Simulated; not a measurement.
# HgSe (F-43m): thermal expansion under pressure, part 2 of 3

How does compression alter the response of HgSe to heat?

DFT RPBE, scalar-relativistic, plane waves, PAW.

So far. Step 2 (A first coarse run): The start is under 6.8 GPa at this level and looks like a metal on this mesh.

### Step 5. Relaxing to small residual forces and stress

The relaxation is repeated with tighter thresholds on force and stress, since phonons are sensitive to what is left; a change of mesh or smearing in the input moves the cell too.

File input.yaml:

```yaml
crystal:
  lattice:
    - [0.0, 3.1774436771, 3.1774436771]
    - [3.1774436771, 0.0, 3.1774436771]
    - [3.1774436771, 3.1774436771, 0.0]
  atoms:
    - { symbol: Hg, position: [0.0, 0.0, 0.0] }
    - { symbol: Se, position: [0.25, 0.25, 0.25] }
kpoints:
  mp_grid: { grid: [12, 12, 12] }
hamiltonian:
  xc: rpbe
scf:
  occupations: { method: methfessel_paxton, width: 0.2 }
  lower_state_search: "off"
output:
  forces: true
  stress: true
  eigenvalues: true
relax:
  adjacent_minimum: "off"
  f_tol: 0.001
  max_steps: 60
  cell: { stress_tol: 0.01 }
```

Command:

```
> dft run input.yaml --threads 8 --pin off --max-ram 16384MiB --backend cpu --events-out ev --progress --plain --runs-dir out
```

Numbers of over 12 decimals in the logs are rounded to 6 here.

The log of the run:

```text
[...]
Crystal: 2 atoms, lattice volume = 64.160 Å³
Basis set: ecut = 420 eV, 1243 PW (Γ), exchange–correlation on 64×64×64 points (8 copies of the dense FFT grid, shifted against one another)
Bands: 22, of which v1, the nominal top of the filled ones, is band 18 counted from 1 (17 counted from 0)
Symmetry: 24 space group operations
[...]
k-points: 72 of 1728 (time reversal used)
[...]
k-point 71: bands = [... 14 lower, 1.4350, 2.4096, 4.9001, 5.0499, 10.1915, 12.3356, 13.0467, 14.7523]
--- Relaxed structure (2 steps of the walk, 2 accepted, 1 SCFs on fresh bases) ---
[...]
cell:  # Å, volume = 64.1127 Å³
    - [0, 3.176665, 3.176665]
    - [3.176665, 0, 3.176665]
    - [3.176665, 3.176665, 0]
  atoms:
    - { symbol: Hg, position: [0, 0, 0] }
    - { symbol: Se, position: [0.25, 0.25, 0.25] }
[key lines of the parts left out:]
SCF converged after 5 iterations
Free energy (F): -19303.651176 eV
Fermi energy:    6.995100 eV
P = ⅓ Tr σ = 0.0054 GPa (0.054 kbar)
```

Elapsed: 3.7 s, on 8 threads of Arm Neoverse V2, shared host; peak memory 0.52 GiB; 25 s of CPU time.

Little changed from the start: no atom moved by 0.005 Å and no cell edge by 0.1 %.

This step gave:

```
pressure        : 0.005413 GPa
volume per atom : 32.06 Å³/atom
```

The residual pressure is 0.0054 GPa, small enough for phonons.

### Step 6. Relaxation under pressure, pressure 2 GPa

The study at pressure needs a start near its own equilibrium, so the cell is first relaxed to that pressure.

input.yaml, the sections that differ from step 5:

```yaml
crystal:
  lattice:
    - [0.0, 3.176664704, 3.176664704]
    - [3.176664704, 0.0, 3.176664704]
    - [3.176664704, 3.176664704, 0.0]
  atoms:
    - { symbol: Hg, position: [0.0, 0.0, 0.0] }
    - { symbol: Se, position: [0.25, 0.25, 0.25] }
relax:
  adjacent_minimum: "off"
  f_tol: 0.001
  max_steps: 60
  cell: { stress_tol: 0.05, p_target: 2.0 }
# kpoints, hamiltonian, scf, output: as in step 5
```

The log of the run:

```text
[...]
Crystal: 2 atoms, lattice volume = 64.113 Å³
Basis set: ecut = 420 eV, 1243 PW (Γ), exchange–correlation on 64×64×64 points (8 copies of the dense FFT grid, shifted against one another)
Bands: 22, of which v1, the nominal top of the filled ones, is band 18 counted from 1 (17 counted from 0)
Symmetry: 24 space group operations
[...]
k-points: 72 of 1728 (time reversal used)
[...]
k-point 71: bands = [... 14 lower, 2.0601, 2.8734, 5.3971, 5.6001, 11.0696, 13.0297, 13.8194, 15.4370]
--- Relaxed structure (4 steps of the walk, 4 accepted, 1 SCFs on fresh bases) ---
[...]
cell:  # Å, volume = 61.0539 Å³
    - [0, 3.125320, 3.125320]
    - [3.125320, 0, 3.125320]
    - [3.125320, 3.125320, 0]
  atoms:
    - { symbol: Hg, position: [0, 0, 0] }
    - { symbol: Se, position: [0.25, 0.25, 0.25] }
[key lines of the parts left out:]
SCF converged after 6 iterations
Free energy (F): -19303.632951 eV
Fermi energy:    7.718567 eV
P = ⅓ Tr σ = 2.0000 GPa (20.000 kbar)
```

It took 6 s on 8 threads; peak memory 0.53 GiB; 41 s of CPU time.

Relaxation path:

| step | energy less that of the first step (eV) | largest force component (eV/Å) | pressure (GPa) | volume (Å³) |
| --- | --- | --- | --- | --- |
| 1 | 0.0000 | 0.0000 | 0.01 | 64.11 |
| 2 | 0.0376 | 0.0000 | 3.03 | 59.76 |
| 3 | 0.0162 | 0.0000 | 1.91 | 61.17 |
| 4 | 0.0177 | 0.0000 | 2.00 | 61.05 |
| 5* | 0.0182 | 0.0000 | 2.00 | 61.05 |

Relaxation steps marked * repeat the geometry before them on a plane-wave basis chosen anew for their cell, so energy and pressure can jump there.

The run keeps the 24 symmetry operations that it works with, so distortions that break them were not tested.

| conventional cell, symmetrised | before | after | change |
| --- | --- | --- | --- |
| a (Å) | 6.353 | 6.251 | -1.6 % |
| b (Å) | 6.353 | 6.251 | -1.6 % |
| c (Å) | 6.353 | 6.251 | -1.6 % |
| volume (Å³/atom) | 32.06 | 30.53 | -4.8 % |

Final coordinates:

```
Hg Se
1.0
     0.00000    3.12532    3.12532
     3.12532    0.00000    3.12532
     3.12532    3.12532    0.00000
Hg Se
1 1
Direct
  0.00000 0.00000 0.00000
  0.25000 0.25000 0.25000
```

Numbers from this step:

```
pressure        : 2.000 GPa
volume per atom : 30.53 Å³/atom
```

The cell shrank by 4.8 % in volume.

### Step 7. Phonons on strained cells

The study relaxes the crystal at several strains, solves the phonons on some of them and minimises the free energy at each temperature (static energy, vibrations, the electrons in a metal, and PV under a set pressure); the q-mesh sets how far the force constants reach.

input.yaml, the sections that differ from step 6:

```yaml
crystal:
  lattice:
    - [0.0, 3.1253201244, 3.1253201244]
    - [3.1253201244, 0.0, 3.1253201244]
    - [3.1253201244, 3.1253201244, 0.0]
  atoms:
    - { symbol: Hg, position: [0.0, 0.0, 0.0] }
    - { symbol: Se, position: [0.25, 0.25, 0.25] }
output:
  eigenvalues: true
phonons:
  method: dfpt
  qmesh: [4, 4, 4]
  temperatures: { t_max: 800.0, t_step: 50 }
  thermal_expansion: { pressure: 2.0 }
# kpoints, hamiltonian, scf: as in step 6
# relax: removed
```

The log of the run:

```text
Warning: phonons: the dynamical matrix that this run interpolates holds no multipole term above the dipole-dipole one, and a site of this crystal is no centre of inversion, so its interpolated transverse optical and acoustic branches and sound speeds can stay off near Gamma, and the density of states and the thermodynamics with them. What a run solves at a wave vector of phonons.qpoints, Gamma apart, where the deck admits one, is free of this, and under fd what a larger phonons.supercell samples
[...]
Crystal: 2 atoms, lattice volume = 61.054 Å³
Basis set: ecut = 487.2 eV, 1459 PW (Γ), exchange–correlation on 64×64×64 points (8 copies of the dense FFT grid, shifted against one another)
Bands: 22, of which v1, the nominal top of the filled ones, is band 18 counted from 1 (17 counted from 0)
Symmetry: 24 space group operations
[...]
k-points: 72 of 1728 (time reversal used)
[...]
SCF iter   1: F=—  HF=-19303.634665 eV  |F-HF|=—  |Δ(HF+E_count)|=         —  Δρ=2.37e-3  dr2=3.56e-3  ethr=1.77e-3  ⟨swp⟩=5.1  Hψ=6639  notcnv=0
[...]
SCF iter   9: F=-19303.634939 eV  HF=-19303.634939 eV  |F-HF|=2.18e-11  |Δ(HF+E_count)|=  5.49e-10  S|Δr|=    0.00e0  Δρ=5.64e-8  dr2=1.74e-12  ethr=1.00e-12  ⟨swp⟩=6.8  Hψ=7456  notcnv=0
SCF 1 converged in 9 iterations: F = -19303.634939 eV  dr2 = 1.74e-12
[...]
relax step   1: F+E_penalty+E_count = -19303.63493894 eV  Δ(F+E_penalty+E_count) = +0.000e0 eV  max|allowed force component| = 8.327e-17 eV/Å  Δτ_max = 0.0000 Å  (9 SCF iters, accepted)
SCF converged after 9 iterations
[...]
Free energy (F): -19303.634939 eV
[...]
Internal energy: -19303.635944 eV  (E = F + TS)
E sigma→0 (E₀):  -19303.635190 eV
Entropy (-TS):   0.001006 eV (0.503 meV/atom)
Fermi energy:    7.718310 eV
[...]
--- Stress (GPa, compression-positive) ---
        1.996087      -0.000000      -0.000000
       -0.000000       1.996087       0.000000
       -0.000000       0.000000       1.996087
  P = ⅓ Tr σ = 1.9961 GPa (19.961 kbar)
--- Band table (eV; the first three rows and the last of 72) ---
  k-point 0: bands = [... 14 lower, 1.5681, 6.7684, 7.6738, 7.6738, 7.6738, 13.3323, 13.3323, 13.3323]
  k-point 1: bands = [... 14 lower, 1.5672, 6.3020, 7.6126, 7.6126, 8.0378, 13.1494, 13.4225, 13.4225]
  k-point 2: bands = [... 14 lower, 1.5667, 5.5050, 7.4516, 7.4516, 8.5040, 12.9781, 13.6439, 13.6439]
  k-point 71: bands = [... 14 lower, 2.0599, 2.8734, 5.3969, 5.5999, 11.0695, 13.0292, 13.8191, 15.4366]
── thermal expansion: 3 new cells, 3 in all ──
thermal expansion: relaxation of cell 2
thermal expansion: relaxation of cell 3
── thermal expansion: 2 new cells, 5 in all ──
thermal expansion: relaxation of cell 4
thermal expansion: electrons of cell 4
thermal expansion: phonons of cell 4
thermal expansion: relaxation of cell 5
thermal expansion: electrons of cell 1
thermal expansion: electrons of cell 2
thermal expansion: electrons of cell 3
thermal expansion: electrons of cell 5
thermal expansion: phonons of cell 5
── thermal expansion: 5 new cells, 10 in all ──
thermal expansion: relaxation of cell 6
thermal expansion: relaxation of cell 7
thermal expansion: relaxation of cell 8
thermal expansion: relaxation of cell 9
thermal expansion: relaxation of cell 10
thermal expansion: electrons of cell 6
thermal expansion: electrons of cell 7
thermal expansion: electrons of cell 8
thermal expansion: electrons of cell 9
thermal expansion: electrons of cell 10
thermal expansion: phonons of cell 6
thermal expansion: phonons of cell 7
WARN: thermal expansion: phonon_interpolation_lacks_dipole_term in the phonons of 4 cells: 4, 5, 6, 7
--- Relaxed structure (1 steps of the walk, 1 accepted, 0 SCFs on fresh bases) ---
  F+E_penalty+E_count = -19303.63493894 eV   max|allowed force component| = 8.327e-17 eV/Å
  atoms:
    - { symbol: Hg, position: [0.0, 0.0, 0.0] }
    - { symbol: Se, position: [0.25, 0.25, 0.25] }
--- Thermal expansion: 10 cells in 3 rounds, 2 GPa ---
  no lower state was looked for at cell 4: scf.lower_state_search: off
  without vibrations: a 4.41987, b 4.41987, c 4.41987 Å, V 61.0540 Å³, B 45.86 GPa
  at 0 K: a 4.42424, b 4.42424, c 4.42424 Å, V 61.2354 Å³, B 45.18 GPa
  zero-point expansion: a +0.099, b +0.099, c +0.099, V +0.297 %
      T/K        a/Å        b/Å        c/Å       V/Å³ | expansion of a, b, c, V (1e-6/K)   | that of V in the mean from 25 °C | C_P, C_V (J/mol K of the cell) | B_T, B_S (GPa)
     0.00    4.42424    4.42424    4.42424    61.2354 |    0.00    0.00    0.00    0.00 |    0.91 |     0.000     0.000 |    45.18    45.18
   100.00    4.42269    4.42269    4.42269    61.1710 |   -0.05   -0.05   -0.05   -0.16 |    6.67 |    41.267    41.267 |    42.91    42.91
   200.00    4.42335    4.42335    4.42335    61.1983 |    2.46    2.46    2.46    7.37 |    8.92 |    47.409    47.393 |    40.09    40.10
   298.15    4.42464    4.42464    4.42464    61.2520 |    3.42    3.42    3.42   10.27 |       - |    48.796    48.753 |    37.36    37.39
   350.00    4.42548    4.42548    4.42548    61.2866 |    3.84    3.84    3.84   11.52 |   10.90 |    49.137    49.075 |    35.94    35.98
   450.00    4.42735    4.42735    4.42735    61.3646 |    4.65    4.65    4.65   13.94 |   12.11 |    49.535    49.427 |    33.27    33.35
   550.00    4.42961    4.42961    4.42961    61.4583 |    5.55    5.55    5.55   16.66 |   13.38 |    49.796    49.622 |    30.72    30.82
   650.00    4.43230    4.43230    4.43230    61.5705 |    6.63    6.63    6.63   19.89 |   14.78 |    50.020    49.751 |    28.30    28.45
   750.00    4.43552    4.43552    4.43552    61.7046 |    7.92    7.92    7.92   23.77 |   16.36 |    50.259    49.849 |    26.06    26.28
   800.00    4.43736    4.43736    4.43736    61.7814 |    8.66    8.66    8.66   25.98 |   17.22 |    50.395    49.892 |    25.03    25.28
  the static fit leaves 0.001 meV an atom of the energies and, of the stresses, 0.000 GPa of each cell's largest along a strain (root mean squares over the cells), whose Pulay part it has at -0.013 GPa
  vibrations' free energy: its fit passes through its cells
  the electrons' free energy at temperature is in it; its fit leaves 0.0000 meV an atom at the most
  free energies summed between the sampled wave vectors
  estimated error of the fitted expansion in any direction: up to 0.094e-6/K, at 800 K, with few degrees of freedom (an estimate, not a bound: it was exceeded on models of known expansion)
  by sums over the sampled wave vectors an expansion of the volume parts by up to 3.90e-6/K
  by a static energy of one degree less an expansion of the volume parts by up to 0.02e-6/K
  the FFT grids of the static calculations differ: 32 × 32 × 32, 36 × 36 × 36
  no band gap in 1 cell: 6, and one in the others
  phonon_interpolation_lacks_dipole_term in the phonons of 4 cells: 4, 5, 6, 7
```

Wall time 32 min (8 threads); peak memory 5.3 GiB.

Numbers from this step:

```yaml
pressure: 1.996 GPa
volume_expansion_coefficient_at_298_k: 10.27 1e-6/K
c_p_at_298_k: 24.40 J/mol-atom/K
entropy_at_298_k: 52.54 J/mol-atom/K
isothermal_bulk_modulus_at_298_k: 37.36 GPa
grueneisen_parameter_at_298_k: 0.2903
volume_at_298_k: 30.63 Å³/atom
principal_linear_expansion_coefficients_at_298_k: 3.424, 3.424, 3.424 1e-6/K
```

Strained cells of the study; zero-point energy where phonons were solved; the pressures are stresses at a fixed cutoff and can carry an offset from the finite basis. Expansion cells, by row:

| cell | \|a\| (Å) | \|b\| (Å) | \|c\| (Å) | V (Å³/atom) | E - E_lowest (meV/atom) | pressure, compression positive (GPa) | gap (eV) | zero-point energy (meV/atom) |
| --- | --- | --- | --- | --- | --- | --- | --- | --- |
| 1 | 4.42 | 4.42 | 4.42 | 30.53 | 7.973 | 1.983 | 1.78e-15 | - |
| 2 | 4.455 | 4.455 | 4.455 | 31.27 | 1.214 | 0.949 | 1.78e-15 | - |
| 3 | 4.385 | 4.385 | 4.385 | 29.81 | 19.51 | 3.144 | 1.78e-15 | - |
| 4 | 4.42 | 4.42 | 4.42 | 30.53 | 7.901 | 1.975 | 2.67e-15 | 17.58 |
| 5 | 4.442 | 4.442 | 4.442 | 30.99 | 3.156 | 1.313 | 8.88e-16 | 17.2 |
| 6 | 4.43 | 4.43 | 4.43 | 30.75 | 5.459 | 1.66 | - | 17.4 |
| 7 | 4.451 | 4.451 | 4.451 | 31.18 | 1.764 | 1.062 | 8.88e-16 | 17.04 |
| 8 | 4.376 | 4.376 | 4.376 | 29.63 | 23.09 | 3.448 | 1.78e-15 | - |
| 9 | 4.398 | 4.398 | 4.398 | 30.08 | 14.52 | 2.685 | 8.88e-16 | - |
| 10 | 4.467 | 4.467 | 4.467 | 31.51 | 0 | 0.64 | 1.42e-14 | - |

Quasi-harmonic; a, b, c are the run's own cell vectors. Expansion, by row:

| T (K) | a (Å) | b (Å) | c (Å) | alpha (deg) | beta (deg) | gamma (deg) | cell volume (Å³/cell) | alpha_a (1e-6/K) | alpha_b (1e-6/K) | alpha_c (1e-6/K) | alpha_V (1e-6/K) | C_P (J/mol-atom/K) | C_V (J/mol-atom/K) | S (J/mol-atom/K) | B_T (GPa) | B_S (GPa) | Grueneisen | extrapolation | fit error (1e-6/K) |
| --- | --- | --- | --- | --- | --- | --- | --- | --- | --- | --- | --- | --- | --- | --- | --- | --- | --- | --- | --- |
| 0 | 4.424 | 4.424 | 4.424 | 60 | 60 | 60 | 61.24 | 0 | 0 | 0 | 0 | 0 | 0 | 0 | 45.18 | 45.18 | - | 0 | 0 |
| 50 | 4.423 | 4.423 | 4.423 | 60 | 60 | 60 | 61.19 | -4.41 | -4.41 | -4.41 | -13.24 | 14.17 | 14.16 | 15.16 | 44.27 | 44.3 | -0.763 | 0 | 0.02 |
| 100 | 4.423 | 4.423 | 4.423 | 60 | 60 | 60 | 61.17 | -0.05 | -0.05 | -0.05 | -0.16 | 20.63 | 20.63 | 27.37 | 42.91 | 42.91 | -0.006 | 0 | 0.02 |
| 150 | 4.423 | 4.423 | 4.423 | 60 | 60 | 60 | 61.18 | 1.63 | 1.63 | 1.63 | 4.88 | 22.81 | 22.81 | 36.22 | 41.5 | 41.51 | 0.163 | 0 | 0.01 |
| 200 | 4.423 | 4.423 | 4.423 | 60 | 60 | 60 | 61.2 | 2.46 | 2.46 | 2.46 | 7.37 | 23.7 | 23.7 | 42.92 | 40.09 | 40.1 | 0.23 | 0 | 0.01 |
| 250 | 4.424 | 4.424 | 4.424 | 60 | 60 | 60 | 61.22 | 3 | 3 | 3 | 9 | 24.15 | 24.14 | 48.26 | 38.69 | 38.71 | 0.266 | 0 | 0.02 |
| 298.1 | 4.425 | 4.425 | 4.425 | 60 | 60 | 60 | 61.25 | 3.42 | 3.42 | 3.42 | 10.27 | 24.4 | 24.38 | 52.54 | 37.36 | 37.39 | 0.29 | 0 | 0.02 |
| 300 | 4.425 | 4.425 | 4.425 | 60 | 60 | 60 | 61.25 | 3.44 | 3.44 | 3.44 | 10.32 | 24.41 | 24.38 | 52.69 | 37.31 | 37.34 | 0.291 | 0 | 0.02 |
| 350 | 4.425 | 4.425 | 4.425 | 60 | 60 | 60 | 61.29 | 3.84 | 3.84 | 3.84 | 11.52 | 24.57 | 24.54 | 56.46 | 35.94 | 35.98 | 0.311 | 0 | 0.03 |
| 400 | 4.426 | 4.426 | 4.426 | 60 | 60 | 60 | 61.32 | 4.24 | 4.24 | 4.24 | 12.71 | 24.68 | 24.64 | 59.75 | 34.59 | 34.65 | 0.329 | 0 | 0.03 |
| 450 | 4.427 | 4.427 | 4.427 | 60 | 60 | 60 | 61.36 | 4.65 | 4.65 | 4.65 | 13.94 | 24.77 | 24.71 | 62.66 | 33.27 | 33.35 | 0.347 | 0 | 0.04 |
| 500 | 4.428 | 4.428 | 4.428 | 60 | 60 | 60 | 61.41 | 5.08 | 5.08 | 5.08 | 15.25 | 24.84 | 24.77 | 65.28 | 31.98 | 32.07 | 0.364 | 0 | 0.04 |
| 550 | 4.43 | 4.43 | 4.43 | 60 | 60 | 60 | 61.46 | 5.55 | 5.55 | 5.55 | 16.66 | 24.9 | 24.81 | 67.65 | 30.72 | 30.82 | 0.382 | 0 | 0.04 |
| 600 | 4.431 | 4.431 | 4.431 | 60 | 60 | 60 | 61.51 | 6.07 | 6.07 | 6.07 | 18.2 | 24.95 | 24.85 | 69.82 | 29.49 | 29.62 | 0.4 | 0 | 0.05 |
| 650 | 4.432 | 4.432 | 4.432 | 60 | 60 | 60 | 61.57 | 6.63 | 6.63 | 6.63 | 19.89 | 25.01 | 24.88 | 71.82 | 28.3 | 28.45 | 0.42 | 0 | 0.05 |
| 700 | 4.434 | 4.434 | 4.434 | 60 | 60 | 60 | 61.63 | 7.25 | 7.25 | 7.25 | 21.74 | 25.07 | 24.9 | 73.67 | 27.16 | 27.34 | 0.44 | 0 | 0.07 |
| 750 | 4.436 | 4.436 | 4.436 | 60 | 60 | 60 | 61.7 | 7.92 | 7.92 | 7.92 | 23.77 | 25.13 | 24.92 | 75.4 | 26.06 | 26.28 | 0.462 | 0 | 0.08 |
| 800 | 4.437 | 4.437 | 4.437 | 60 | 60 | 60 | 61.78 | 8.66 | 8.66 | 8.66 | 25.98 | 25.2 | 24.95 | 77.03 | 25.03 | 25.28 | 0.485 | 0 | 0.09 |

Expansion coefficient against temperature; values in 1e-6/K:

| temperature (K) | volume | principal 1 |
| --- | --- | --- |
| 0 | 0 | 0 |
| 50 | -13.2 | -4.41 |
| 100 | -0.16 | -0.05 |
| 150 | 4.88 | 1.63 |
| 200 | 7.37 | 2.46 |
| 250 | 9 | 3 |
| 298 | 10.3 | 3.42 |
| 300 | 10.3 | 3.44 |
| 350 | 11.5 | 3.84 |
| 400 | 12.7 | 4.24 |
| 450 | 13.9 | 4.65 |
| 500 | 15.2 | 5.08 |
| 550 | 16.7 | 5.55 |
| 600 | 18.2 | 6.07 |
| 650 | 19.9 | 6.63 |
| 700 | 21.7 | 7.25 |
| 750 | 23.8 | 7.92 |
| 800 | 26.0 | 8.66 |

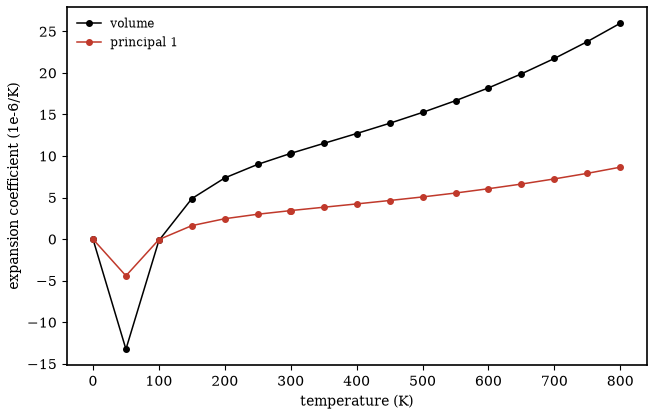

Expansion coefficient, plotted against temperature.

At 298 K the volume expansion is 10.3 × 10⁻⁶/K and B_T is 37.4 GPa. The program raised the cutoff to 487.2 eV by itself: with no cutoff typed, the study takes about 1.16 times the default for its relaxations and scales it with the volume for the phonons.

### Step 8. Relaxation under pressure, pressure 10 GPa

The study at pressure needs a start near its own equilibrium, so the cell is first relaxed to that pressure.

input.yaml, the sections that differ from step 7:

```yaml
crystal:
  lattice:
    - [0.0, 3.176664704, 3.176664704]
    - [3.176664704, 0.0, 3.176664704]
    - [3.176664704, 3.176664704, 0.0]
  atoms:
    - { symbol: Hg, position: [0.0, 0.0, 0.0] }
    - { symbol: Se, position: [0.25, 0.25, 0.25] }
output:
  forces: true
  stress: true
  eigenvalues: true
relax:
  adjacent_minimum: "off"
  f_tol: 0.001
  max_steps: 60
  cell: { stress_tol: 0.05, p_target: 10.0 }
# kpoints, hamiltonian, scf: as in step 7
# phonons: removed
```

The log of the run:

```text
[...]
Crystal: 2 atoms, lattice volume = 64.113 Å³
Basis set: ecut = 420 eV, 1243 PW (Γ), exchange–correlation on 64×64×64 points (8 copies of the dense FFT grid, shifted against one another)
Bands: 22, of which v1, the nominal top of the filled ones, is band 18 counted from 1 (17 counted from 0)
Symmetry: 24 space group operations
[...]
k-points: 72 of 1728 (time reversal used)
[...]
k-point 71: bands = [... 14 lower, 3.8393, 4.2345, 6.8134, 7.2005, 13.5623, 15.0187, 16.0174, 17.3928]
--- Relaxed structure (4 steps of the walk, 4 accepted, 1 SCFs on fresh bases) ---
[...]
cell:  # Å, volume = 53.7202 Å³
    - [0, 2.994810, 2.994810]
    - [2.994810, 0, 2.994810]
    - [2.994810, 2.994810, 0]
  atoms:
    - { symbol: Hg, position: [0, 0, 0] }
    - { symbol: Se, position: [0.25, 0.25, 0.25] }
[key lines of the parts left out:]
SCF converged after 7 iterations
Free energy (F): -19303.379930 eV
Fermi energy:    9.817401 eV
P = ⅓ Tr σ = 9.9839 GPa (99.839 kbar)
```

Wall time 7.7 s (8 threads); peak memory 0.52 GiB.

Relaxation path:

| step | energy less that of the first step (eV) | largest force component (eV/Å) | pressure (GPa) | volume (Å³) |
| --- | --- | --- | --- | --- |
| 1 | 0.0000 | 0.0000 | 0.01 | 64.11 |
| 2 | 0.1880 | 0.0000 | 7.91 | 55.19 |
| 3 | 0.3010 | 0.0000 | 10.75 | 53.23 |
| 4 | 0.2694 | 0.0000 | 9.99 | 53.72 |
| 5* | 0.2712 | 0.0000 | 9.98 | 53.72 |

Relaxation steps marked * repeat the geometry before them on a plane-wave basis chosen anew for their cell, so energy and pressure can jump there.

The run keeps the 24 symmetry operations that it works with, so distortions that break them were not tested.

| conventional cell, symmetrised | before | after | change |
| --- | --- | --- | --- |
| a (Å) | 6.353 | 5.990 | -5.7 % |
| b (Å) | 6.353 | 5.990 | -5.7 % |
| c (Å) | 6.353 | 5.990 | -5.7 % |
| volume (Å³/atom) | 32.06 | 26.86 | -16.2 % |

Final coordinates:

```cif
data_structure
_symmetry_space_group_name_H-M 'P 1'
_symmetry_Int_Tables_number 1
_cell_length_a 4.2353
_cell_length_b 4.2353
_cell_length_c 4.2353
_cell_angle_alpha 60.000
_cell_angle_beta 60.000
_cell_angle_gamma 60.000
_cell_volume 53.72
loop_
_atom_site_label
_atom_site_type_symbol
_atom_site_fract_x
_atom_site_fract_y
_atom_site_fract_z
_atom_site_occupancy
Hg1 Hg 0.00000 0.00000 0.00000 1
Se2 Se 0.25000 0.25000 0.25000 1
```

This step gave:

```
pressure        : 9.984 GPa
volume per atom : 26.86 Å³/atom
```

The cell shrank by 16.2 % in volume.

(Part 2 of 3 ends here.)

[Logs are printed without paths, hosts, clocks, repeated set-up lines and the standing remarks that a program may print on its own settings, such as how far it seeks lower states.]

[Hosts, paths, dates, database ids (printed as entryN), source tags and the programs' standing remarks are cut or masked in the printed files.]

[A step with changed settings may run another functional than the one named; its input shows which.]
